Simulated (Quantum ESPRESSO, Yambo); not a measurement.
## CaO (Lime): changed settings of a GW run in Yambo

Aim: change inputs of a GW run on CaO (Lime) and see what moves.

Main program and level: Yambo 5.3.0; PBE and many-body steps on it, plane waves.

### Step 1. Starting point

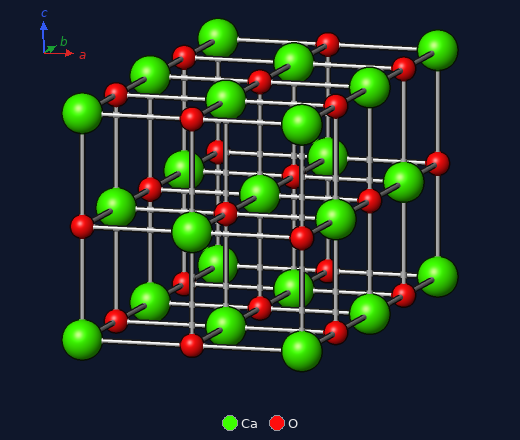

The cell as given, slightly off an axis (calcium green, oxygen red). 1×2×1 cells are drawn. This picture shows the conventional cell, with its axes. Some periodic images of atoms are drawn too.

As a file:

```xyz
2
Lattice="0.0000 2.4065 2.4065 2.4065 0.0000 2.4065 2.4065 2.4065 0.0000" Properties=species:S:1:pos:R:3 pbc="T T T"
Ca    0.0000    0.0000    0.0000
O     2.4065    2.4065    2.4065
```

The cell and positions come from the Crystallography Open Database and are kept as given unless a step says otherwise.

### Step 2. Base

This step: Yambo 5.3.0; G0W0 on PBE, plane waves, norm-conserving pseudopotentials.

Now the one-shot GW correction: screening in the RPA, then the self-energy of the levels asked for.

The input, gw2.in:

```
HF_and_locXC
gw0
dyson
ppa
em1d
rim_cut
RandQpts= 1000000
RandGvec= 1 RL
EXXRLvcs= 72 Ry
VXCRLvcs= 288 Ry
Chimod= "HARTREE"
% BndsRnXp
 1 | 142 |
%
NGsBlkXp= 17 Ry
% LongDrXp
 1 | 1 | 1 |
%
% GbndRnge
 1 | 142 |
%
DysSolver= "n"
ExtendOut
PPAPntXp= 27.21138 eV
% QPkrange
 1 | 1 | 7 | 10 |
 13 | 13 | 7 | 10 |
%
```

Started as:

```bash
OMP_NUM_THREADS=1 mpirun -n 4 yambo -F gw2.in -J gw2 -C gw2 > gw2.log
```

Log:

```text
 Yambo, version 5.3.0

 [02] CORE Variables Setup
 =========================

  [... cell, symmetries and grids as in the set-up ...]

  [02.05] Energies & Occupations
  ==============================

  [X] === General ===
  [X] Electronic Temperature                        :  0.000000  0.000000 [eV K]
  [X] Bosonic    Temperature                        :  0.000000  0.000000 [eV K]
  [X] Finite Temperature mode                       : no
  [X] El. density                                   :  0.57403E+24 [cm-3]
  [X] Fermi Level                                   :  7.745084 [eV]

  [X] === Gaps and Widths ===
  [X] Conduction Band Min                           :  3.662475 [eV]
  [X] Valence Band Max                              :  0.000000 [eV]
  [X] Filled Bands                                  :   8
  [X] Empty Bands                                   :     9   336
  [X] Direct Gap                                    :  4.036914 [eV]
  [X] Direct Gap localized at k                     :  13
  [X] Indirect Gap                                  :  3.662475 [eV]
  [X] Indirect Gap between kpts                     :   1  13
  [X] Last valence band width                       :  1.179441 [eV]
  [X] 1st conduction band width                     :  3.369635 [eV]

 [03] Transferred momenta grid and indexing
 ==========================================

 IBZ Q-points                                      :  16
 BZ  Q-points                                      :  216

 K/Q-points units:
 rlu = crystal or reduced units; cc = cartesian coordinates; iku = interal k-units

 Q [ 1]         [rlu]:  0.000000  0.000000  0.000000
 Q [ 2]         [rlu]: -0.17600E-17 -0.17600E-17  0.16667
 Q [ 3]         [rlu]: -0.60863E-18 -0.60863E-18  0.33333
 Q [ 4]         [rlu]:  0.13869E-16  0.13869E-16 -0.50000
 Q [ 5]         [rlu]: -0.11962E-16  0.16667      0.16667
 Q [ 6]         [rlu]:  0.20734E-17  0.16667      0.33333
 Q [ 7]         [rlu]: -0.31276E-16  0.16667      0.50000
 Q [ 8]         [rlu]:  0.13869E-16  0.16667     -0.33333
 Q [ 9]         [rlu]:  0.60863E-18  0.16667     -0.16667
 Q [10]         [rlu]: -0.23925E-16  0.33333      0.33333
     [... 4 further rows ...]
 Q [15]         [rlu]:  0.166667  0.333333 -0.333333
 Q [16]         [rlu]:  0.166667 -0.500000 -0.333333

 [04] Coloumb potential Random Integration (RIM)
 ===============================================

  [04.01] RIM initialization
  ==========================

  * Diagonal components only detected *

  8 x (sBL volume)        :  0.048842 [a.u.]
  sBZ random points       :  1000000
  Points outside the sBZ  :   7999624
  RL volume               :  1.318729 [a.u.]
  Integrated volume       :  1.318791 [a.u.]

  [04.02] RIM integrals
  =====================

  Gamma point sphere radius             :  0.066305 [a.u.]
  Points outside the sphere             :   799635
  [Int_sBZ(q=0) 1/q^2]*(Vol_sBZ)^(-1/3) =:  7.763403
                                 should be <:  7.795600

  Summary of Coulomb integrals for non-metallic bands |Q|[au] RIM/Bare

  Q [1] 0.100000E-4 0.995870 * Q [2] 0.199423 1.065611
  Q [5] 0.230273 1.062979 * Q [9] 0.325656 1.025346
  Q [6] 0.381865 1.019123 * Q [3] 0.398845 1.016899
  Q [10] 0.460547 1.013120 * Q [8] 0.501869 1.010302
  Q [14] 0.514907 1.010267 * Q [7] 0.564052 1.008526
  Q [4] 0.598268 1.007214 * Q [11] 0.598268 1.007619
  Q [12] 0.651312 1.006045 * Q [15] 0.681158 1.005570
  Q [13] 0.690820 1.005754 * Q [16] 0.728189 1.005199

 [WARNING] [Xp] User bands 1-142 break level degeneracy

 [05] Dipoles
 ============

  [05.01] Setup: observables and procedures
  =========================================

 [06] Dynamic Dielectric Matrix (PPA)
 ====================================

 [WR./gw2//ndb.pp]---------------------------------------------------------------
  Brillouin Zone Q/K grids (IBZ/BZ)                :   16  216   16  216
  RL vectors                                       :  2637 [WF]
  Coulomb cutoff potential                         : none
  Electronic Temperature                           :  0.000000 [K]
  Bosonic    Temperature                           :  0.000000 [K]
  PPA    diel. fun.  energies                      : Perdew, Burke & Ernzerhof(X)+Perdew, Burke & Ernzerhof(C)
  wavefunctions                                    : Perdew, Burke & Ernzerhof(X)+Perdew, Burke & Ernzerhof(C)
  Global Gauge                                     : length
  X matrix size                                    :  259
  X band range                                     :    1  142
  X e/h energy range                               : -1.000000 -1.000000 [eV]
  X Time ordering                                  : R
  X Hxc Kernel                                     : HARTREE
  X Drude frequency                                :  0.000000  0.000000
  X poles                                          :  100.0000 [o/o]
  RL vectors in the sum                            :  2637
  [r,Vnl] included                                 : yes
  Field direction                                  :  0.577350E-5  0.577350E-5  0.577350E-5
  BZ energy Double Grid                            : no
  BZ energy DbGd points                            : 0
  BZ Q point size factor                           : -1.000000
  X Optical Averaged directions                    : none

 [07] Local Exchange-Correlation + Non-Local Fock
 ================================================

 [VXC] Plane waves :  15593
 [EXS] Plane waves :  1989

 QP @ state[ 1 ] K range:  1  1
 QP @ state[ 1 ] b range:   7  10
 QP @ state[ 2 ] K range:  13  13
 QP @ state[ 2 ] b range:   7  10

 [xc] Functional : Perdew, Burke & Ernzerhof(X)+Perdew, Burke & Ernzerhof(C)
 [xc] LIBXC used to calculate xc functional
  PP Number of Atomic Species                      :  2
  NLCC RL compoments                               :  15593
  PP Number of Atomic Species                      :  2
  NLCC RL compoments                               :  15593

 [xc] E_xc :  -8.750691 [Ha]
      E_xc :  -17.50138 [Ry]

  Local XC kind (lXC) : Perdew, Burke & Ernzerhof(X)+Perdew, Burke & Ernzerhof(C)
  Non-Local XC kind (nlXC) : Hartree-Fock

  Corrections @ K [1] :  [eV]
 <7|nlXC|7> = -24.56472  0.15117E-16 <7|lXC|7> = -19.38763 -0.32472E-16
 <8|nlXC|8> = -24.56471  0.87350E-17 <8|lXC|8> = -19.38763  0.18071E-20
 <9|nlXC|9> = -6.461774 -0.33078E-18 <9|lXC|9> = -10.89252  0.94359E-16
 <10|nlXC|10> = -7.016213  0.83074E-19 <10|lXC|10> = -13.89969 -0.18885E-15

  Corrections @ K [13] :  [eV]
 <7|nlXC|7> = -24.25009 -0.81306E-17 <7|lXC|7> = -18.91591  0.37761E-15
 <8|nlXC|8> = -24.25001 -0.25249E-17 <8|lXC|8> = -18.91591 -0.28323E-15
 <9|nlXC|9> = -5.922964 -0.10002E-17 <9|lXC|9> = -11.42976  0.18873E-15
 <10|nlXC|10> = -8.847700 -0.34060E-18 <10|lXC|10> = -16.11193 -0.33878E-19

 [08] Dyson equation: Newton solver
 ==================================

  [08.01] G0W0 (W PPA)
  ====================

  [  GW  ] Bands range     :    1  142
  [GW/PPA] G damping       :  0.100000 [eV]

  QP @ state[ 1 ] K range:  1  1
  QP @ state[ 1 ] b range:   7  10
  QP @ state[ 2 ] K range:  13  13
  QP @ state[ 2 ] b range:   7  10

   Sc/G bands                                       :    1  142
   Sc/G damping                                     :  0.100000 ev
   Sc bands terminator                              : no
   Sx RL components                                 :  1989

   QP @ state[ 1 ] K range                          :  1  1
   QP @ state[ 1 ] b range                          :   7  10
   QP @ state[ 2 ] K range                          :  13  13
   QP @ state[ 2 ] b range                          :   7  10
   GF energies kind                                 : Perdew, Burke & Ernzerhof(X)+Perdew, Burke & Ernzerhof(C)
   GF WF`s kind                                     : Perdew, Burke & Ernzerhof(X)+Perdew, Burke & Ernzerhof(C)
   Xs energies kind                                 : Perdew, Burke & Ernzerhof(X)+Perdew, Burke & Ernzerhof(C)
   Xs WF`s kind                                     : Perdew, Burke & Ernzerhof(X)+Perdew, Burke & Ernzerhof(C)

 [11] Game Over & Game summary
```

It took 4.2 min on 4 MPI ranks of Arm Neoverse V2, shared host; peak memory 1.6 GiB; 17 min of CPU time.

Numbers from this step:

- G0W0 gap on the points computed: 5.811 eV
- starting gap on the mesh: 3.662 eV
- k of the valence top: 0, 0, 0
- k of the conduction bottom: 0, -0.5, -0.5
- least direct G0W0 gap on the computed points: 6.209 eV
- Z at the valence top: 0.7799
- Z at the conduction bottom: 0.8503

The gap on the mesh goes from 3.66 eV to 5.81 eV, a correction of +2.15 eV.

### Step 3. Core charge in Vxc

gw6.in, as its differences from gw2.in of step 2:

```diff
@@ -28 +28,2 @@
 %
+UseNLCC
```

Started as:

```bash
OMP_NUM_THREADS=1 mpirun -n 4 yambo -F gw6.in -J gw6,gw2_W -C gw6 > gw6.log
```

Log:

```text
 Yambo, version 5.3.0

 [02] CORE Variables Setup
 =========================

  [... cell, symmetries and grids as in the set-up ...]

  [02.05] Energies & Occupations
  ==============================

  [X] === General ===
  [X] Electronic Temperature                        :  0.000000  0.000000 [eV K]
  [X] Bosonic    Temperature                        :  0.000000  0.000000 [eV K]
  [X] Finite Temperature mode                       : no
  [X] El. density                                   :  0.57403E+24 [cm-3]
  [X] Fermi Level                                   :  7.745084 [eV]

  [X] === Gaps and Widths ===
  [X] Conduction Band Min                           :  3.662475 [eV]
  [X] Valence Band Max                              :  0.000000 [eV]
  [X] Filled Bands                                  :   8
  [X] Empty Bands                                   :     9   336
  [X] Direct Gap                                    :  4.036914 [eV]
  [X] Direct Gap localized at k                     :  13
  [X] Indirect Gap                                  :  3.662475 [eV]
  [X] Indirect Gap between kpts                     :   1  13
  [X] Last valence band width                       :  1.179441 [eV]
  [X] 1st conduction band width                     :  3.369635 [eV]

 [03] Transferred momenta grid and indexing
 ==========================================

 IBZ Q-points                                      :  16
 BZ  Q-points                                      :  216

 K/Q-points units:
 rlu = crystal or reduced units; cc = cartesian coordinates; iku = interal k-units

 Q [ 1]         [rlu]:  0.000000  0.000000  0.000000
 Q [ 2]         [rlu]: -0.17600E-17 -0.17600E-17  0.16667
 Q [ 3]         [rlu]: -0.60863E-18 -0.60863E-18  0.33333
[...]
Q [ 8]         [rlu]:  0.13869E-16  0.16667     -0.33333
 Q [ 9]         [rlu]:  0.60863E-18  0.16667     -0.16667
 Q [10]         [rlu]: -0.23925E-16  0.33333      0.33333
     [... 4 further rows ...]
 Q [15]         [rlu]:  0.166667  0.333333 -0.333333
 Q [16]         [rlu]:  0.166667 -0.500000 -0.333333

 [04] Coloumb potential Random Integration (RIM)
 ===============================================

 Summary of Coulomb integrals for non-metallic bands |Q|[au] RIM/Bare

 Q [1] 0.100000E-4 0.995870 * Q [2] 0.199423 1.065611
 Q [5] 0.230273 1.062979 * Q [9] 0.325656 1.025346
 Q [6] 0.381865 1.019123 * Q [3] 0.398845 1.016899
[...]
Q [12] 0.651312 1.006045 * Q [15] 0.681158 1.005570
 Q [13] 0.690820 1.005754 * Q [16] 0.728189 1.005199

 [WARNING] [Xp] User bands 1-142 break level degeneracy

 [05] Dipoles
 ============

  [05.01] Setup: observables and procedures
  =========================================

 [06] Dynamic Dielectric Matrix (PPA)
 ====================================

   Sc/G bands                                       :    1  142
   Sc/G damping                                     :  0.100000 ev
   Sc bands terminator                              : no
   Sx RL components                                 :  1989

   QP @ state[ 1 ] K range                          :  1  1
   QP @ state[ 1 ] b range                          :   7  10
   QP @ state[ 2 ] K range                          :  13  13
   QP @ state[ 2 ] b range                          :   7  10
   GF energies kind                                 : Perdew, Burke & Ernzerhof(X)+Perdew, Burke & Ernzerhof(C)
   GF WF`s kind                                     : Perdew, Burke & Ernzerhof(X)+Perdew, Burke & Ernzerhof(C)
   Xs energies kind                                 : Perdew, Burke & Ernzerhof(X)+Perdew, Burke & Ernzerhof(C)
   Xs WF`s kind                                     : Perdew, Burke & Ernzerhof(X)+Perdew, Burke & Ernzerhof(C)

 [11] Game Over & Game summary
```

It took 1.9 min on 4 MPI ranks; peak memory 1.6 GiB; 7.7 min of CPU time.

This step gave:

```
G0W0 gap on the points computed              : 5.627 eV
starting gap on the mesh                     : 3.662 eV
k of the valence top                         : 0, 0, 0
k of the conduction bottom                   : 0, -0.5, -0.5
least direct G0W0 gap on the computed points : 6.105 eV
Z at the valence top                         : 0.7799
Z at the conduction bottom                   : 0.8503
```

Against G0W0 in Yambo (6×6×6 mesh, 142 bands, screening to 231.3 eV, Godby-Needs plasmon pole), the gap moves by −0.185 eV.

### Step 4. Field direction

gw7.in, as its differences from gw6.in of step 3:

```diff
@@ -16,3 +16,3 @@
 % LongDrXp
- 1 | 1 | 1 |
+ 1 | 0 | 0 |
 %
@@ -28,2 +28 @@
 %
-UseNLCC
```

Started as:

```bash
OMP_NUM_THREADS=1 mpirun -n 4 yambo -F gw7.in -J gw7 -C gw7 > gw7.log
```

Log:

```text
 Yambo, version 5.3.0

 [02] CORE Variables Setup
 =========================

  [... cell, symmetries and grids as in the set-up ...]

  [02.05] Energies & Occupations
  ==============================

  [X] === General ===
  [X] Electronic Temperature                        :  0.000000  0.000000 [eV K]
  [X] Bosonic    Temperature                        :  0.000000  0.000000 [eV K]
  [X] Finite Temperature mode                       : no
  [X] El. density                                   :  0.57403E+24 [cm-3]
[...]
QP @ state[ 1 ] b range                          :   7  10
   QP @ state[ 2 ] K range                          :  13  13
   QP @ state[ 2 ] b range                          :   7  10
   GF energies kind                                 : Perdew, Burke & Ernzerhof(X)+Perdew, Burke & Ernzerhof(C)
   GF WF`s kind                                     : Perdew, Burke & Ernzerhof(X)+Perdew, Burke & Ernzerhof(C)
   Xs energies kind                                 : Perdew, Burke & Ernzerhof(X)+Perdew, Burke & Ernzerhof(C)
   Xs WF`s kind                                     : Perdew, Burke & Ernzerhof(X)+Perdew, Burke & Ernzerhof(C)

 [11] Game Over & Game summary
```

It took 4.2 min on 4 MPI ranks; peak memory 1.6 GiB; 17 min of CPU time.

This step gave:

```
G0W0 gap on the points computed              : 5.811 eV
starting gap on the mesh                     : 3.662 eV
k of the valence top                         : 0, 0, 0
k of the conduction bottom                   : 0, -0.5, -0.5
least direct G0W0 gap on the computed points : 6.209 eV
```

Against G0W0 in Yambo (6×6×6 mesh, 142 bands, screening to 231.3 eV, Godby-Needs plasmon pole), the gap moves by +0.000 eV.

### Step 5. Two empty bands

gw8.in, as its differences from gw7.in of step 4:

```diff
@@ -12,3 +12,3 @@
 % BndsRnXp
- 1 | 142 |
+ 1 | 10 |
 %
@@ -16,6 +16,6 @@
 % LongDrXp
- 1 | 0 | 0 |
+ 1 | 1 | 1 |
 %
 % GbndRnge
- 1 | 142 |
+ 1 | 10 |
 %
```

Started as:

```bash
OMP_NUM_THREADS=1 mpirun -n 4 yambo -F gw8.in -J gw8 -C gw8 > gw8.log
```

Log:

```text
 Yambo, version 5.3.0

 [02] CORE Variables Setup
 =========================

  [... cell, symmetries and grids as in the set-up ...]

  [02.05] Energies & Occupations
  ==============================

  [X] === General ===
  [X] Electronic Temperature                        :  0.000000  0.000000 [eV K]
  [X] Bosonic    Temperature                        :  0.000000  0.000000 [eV K]
  [X] Finite Temperature mode                       : no
  [X] El. density                                   :  0.57403E+24 [cm-3]
  [X] Fermi Level                                   :  7.745084 [eV]

  [X] === Gaps and Widths ===
  [X] Conduction Band Min                           :  3.662475 [eV]
  [X] Valence Band Max                              :  0.000000 [eV]
  [X] Filled Bands                                  :   8
  [X] Empty Bands                                   :     9   336
  [X] Direct Gap                                    :  4.036914 [eV]
  [X] Direct Gap localized at k                     :  13
  [X] Indirect Gap                                  :  3.662475 [eV]
  [X] Indirect Gap between kpts                     :   1  13
  [X] Last valence band width                       :  1.179441 [eV]
  [X] 1st conduction band width                     :  3.369635 [eV]

 [03] Transferred momenta grid and indexing
 ==========================================

 IBZ Q-points                                      :  16
 BZ  Q-points                                      :  216

 K/Q-points units:
 rlu = crystal or reduced units; cc = cartesian coordinates; iku = interal k-units

 Q [ 1]         [rlu]:  0.000000  0.000000  0.000000
 Q [ 2]         [rlu]: -0.17600E-17 -0.17600E-17  0.16667
 Q [ 3]         [rlu]: -0.60863E-18 -0.60863E-18  0.33333
[...]
NLCC RL compoments                               :  15593
  PP Number of Atomic Species                      :  2
  NLCC RL compoments                               :  15593

 [xc] E_xc :  -8.750691 [Ha]
      E_xc :  -17.50138 [Ry]

  Local XC kind (lXC) : Perdew, Burke & Ernzerhof(X)+Perdew, Burke & Ernzerhof(C)
  Non-Local XC kind (nlXC) : Hartree-Fock

  Corrections @ K [1] :  [eV]
 <7|nlXC|7> = -24.56472  0.15117E-16 <7|lXC|7> = -19.38763 -0.32472E-16
 <8|nlXC|8> = -24.56471  0.87350E-17 <8|lXC|8> = -19.38763  0.18071E-20
 <9|nlXC|9> = -6.461774 -0.33078E-18 <9|lXC|9> = -10.89252  0.94359E-16
[...]
Corrections @ K [13] :  [eV]
[...]
<9|nlXC|9> = -5.922964 -0.10002E-17 <9|lXC|9> = -11.42976  0.18873E-15
 <10|nlXC|10> = -8.847700 -0.34060E-18 <10|lXC|10> = -16.11193 -0.33878E-19

 [08] Dyson equation: Newton solver
 ==================================

  [08.01] G0W0 (W PPA)
  ====================

  [  GW  ] Bands range     :   1  10
  [GW/PPA] G damping       :  0.100000 [eV]

  QP @ state[ 1 ] K range:  1  1
  QP @ state[ 1 ] b range:   7  10
  QP @ state[ 2 ] K range:  13  13
  QP @ state[ 2 ] b range:   7  10

   Sc/G bands                                       :   1  10
   Sc/G damping                                     :  0.100000 ev
   Sc bands terminator                              : no
   Sx RL components                                 :  1989

   QP @ state[ 1 ] K range                          :  1  1
   QP @ state[ 1 ] b range                          :   7  10
   QP @ state[ 2 ] K range                          :  13  13
   QP @ state[ 2 ] b range                          :   7  10
   GF energies kind                                 : Perdew, Burke & Ernzerhof(X)+Perdew, Burke & Ernzerhof(C)
   GF WF`s kind                                     : Perdew, Burke & Ernzerhof(X)+Perdew, Burke & Ernzerhof(C)
   Xs energies kind                                 : Perdew, Burke & Ernzerhof(X)+Perdew, Burke & Ernzerhof(C)
   Xs WF`s kind                                     : Perdew, Burke & Ernzerhof(X)+Perdew, Burke & Ernzerhof(C)

 [11] Game Over & Game summary
```

Elapsed: 17 s, on 4 MPI ranks; peak memory 1.4 GiB; 64 s of CPU time.

The run ended normally, though the input holds a fault or crude settings.

The fault put into this input: two empty bands. It printed a gap of 7.73 eV, an artefact of the input.

### Step 6. Side by side

Times are wall times on 4 MPI ranks of Arm Neoverse V2, shared host, good to a factor of about two.

```tsv
run	mesh	bands	screening cutoff (eV)	DFT gap (eV)	gap on the mesh (eV)	direct (eV)	time
base	6×6×6	142	231.3	3.662	5.811	6.209	4.2 min
core charge in Vxc	6×6×6	142	231.3	3.662	5.627	6.105	1.9 min
field direction	6×6×6	142	231.3	3.662	5.811	6.209	4.2 min
```

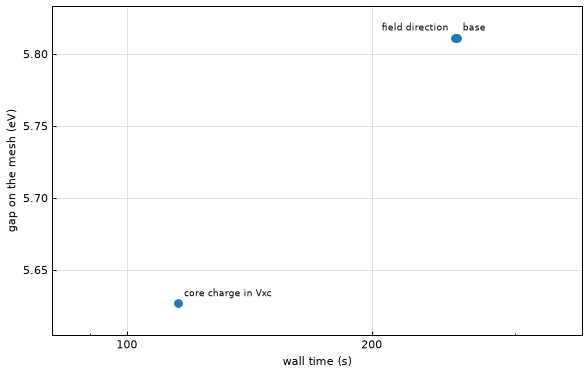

Result against wall time.

### Step 7. What came out

```yaml
base: 5.811 eV
core_charge_in_vxc: 5.627 eV
field_direction: 5.811 eV
known_limits: not at the basis limit
```

Core charge in Vxc: −0.185 eV against base (keys changed: UseNLCC). Field direction: no change against base (keys changed: LongDrXp). Bands and cutoff are finite, so the gap is not at the basis limit. The miss can reach some tenths of an eV and take either sign; the mesh is an error of its own. In the G0W0 runs levels were corrected at 2 k points alone, so a gap called «on the mesh» is the least over those, and an edge elsewhere would be missed.

[Paths, hosts, dates, memory and timing lines, banners, echoed tables and standing remarks are left out of the program output.]

[Logs are printed without paths, hosts, clocks, repeated set-up lines and the standing remarks that a program may print on its own settings, such as how far it seeks lower states.]

[Runs of the session that timed out or met a known fault of the program may be left out.]

[Hosts, paths, dates, database ids (printed as entryN), source tags and the programs' standing remarks are cut or masked in the printed files.]

[This study's Quantum ESPRESSO runs used version 7.5.]
